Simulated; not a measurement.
## Single-point calculation of BHO₂F (charge −1)

- system: BHO₂F, charge −1
- method: RKS PBE0-D4/def2-TZVPPD

The geometry comes from this level: PBE0-D4/def2-TZVPD.

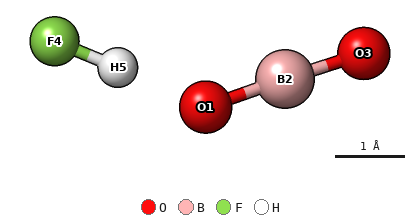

The input geometry (ball-and-stick view, seen at a tilt; atoms are numbered from 1 in the order of the input). Bond lengths as drawn: B–O 1.25 to 1.27 Å and F–H 1.00 Å.

### Input file
```yaml
crystal:
  periodic: [false, false, false]
  atoms:
    - {symbol: O, position_ang: [-0.952622, 0.043596, 0.074704]}
    - {symbol: B, position_ang: [0.274545, -0.168926, 0.316691]}
    - {symbol: O, position_ang: [1.472721, -0.389828, 0.584245]}
    - {symbol: F, position_ang: [-2.233327, 0.943859, -1.761718]}
    - {symbol: H, position_ang: [-1.686435, 0.572718, -1.008555]}
basis:
  gaussian: {orbitals: "def2-TZVPPD.json"}
total_charge: -1
hamiltonian: {xc: pbe0, dispersion: d4}
output: {orbitals: {seedname: orbitals}}
```

Hardware: 2 threads of Intel Xeon, 15 GiB of memory available, shared host.

Launch command:
```bash
dft run in.yaml --threads 2 --pin off --events-out ev --progress --plain --max-ram 4352MiB
```

### The program's output
```
Functional definition: PBE0
  name "PBE0"
  cite "Adamo & Barone, J. Chem. Phys. 110, 6158 (1999) doi:10.1063/1.478522"
  cite "Perdew, Burke & Ernzerhof, Phys. Rev. Lett. 77, 3865 (1996) doi:10.1103/PhysRevLett.77.3865"
  parent pbe
  parameter a = 0.25
  parameter kappa = 0.804
  parameter beta = 0.06672455060314922
  exchange = (1 - a)*pbe_x(kappa = kappa, mu = beta*pi^2/3) + a*exact_x
  correlation = pbe_c(beta = beta)
789 factors; their error is unknown
mean field evaluation 1: about -7501.7831 eV, gradient 3.8e1 eV
mean field evaluation 2: about -7496.3864 eV, gradient 6.8e1 eV
mean field evaluation 4: about -7504.1489 eV, gradient 3.5e0 eV
mean field evaluation 8: about -7504.1685 eV, gradient 6.2e-2 eV
mean field -7504.19284063 eV, -275.7740003685 hartree, gradient 8.7e-5 eV, S^2 0.000000; 0 other end points of the search recorded, 0 dependent functions left out
reference -7504.19287942 eV, -275.7740017942 hartree; 16, 16 occupied and 158, 158 virtual orbitals, 789 factors
Total energy: -7504.24433845 eV, -275.7758928785 hartree
```

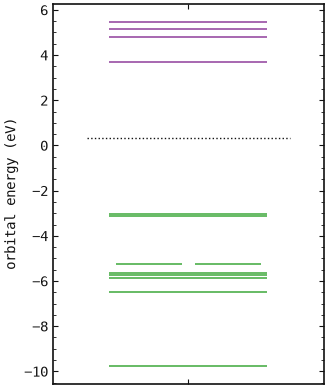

Orbital energies near the frontier; the dotted line parts filled from empty levels, and levels within 0.02 eV of each other stand side by side. Highest filled −3.05 eV, lowest empty 3.70 eV, 6.75 eV apart.

### Key numbers

```csv
quantity,value
outcome,converged
total energy,−7504.2443 eV
mean-field energy,−7504.1929 eV
dispersion energy,−0.0515 eV
SCF solution under orbital rotations,stable
HOMO,−3.05 eV
LUMO,3.70 eV
wall time,1.4 s (CPU time 2.5 s)
peak memory,0.33 GiB
```
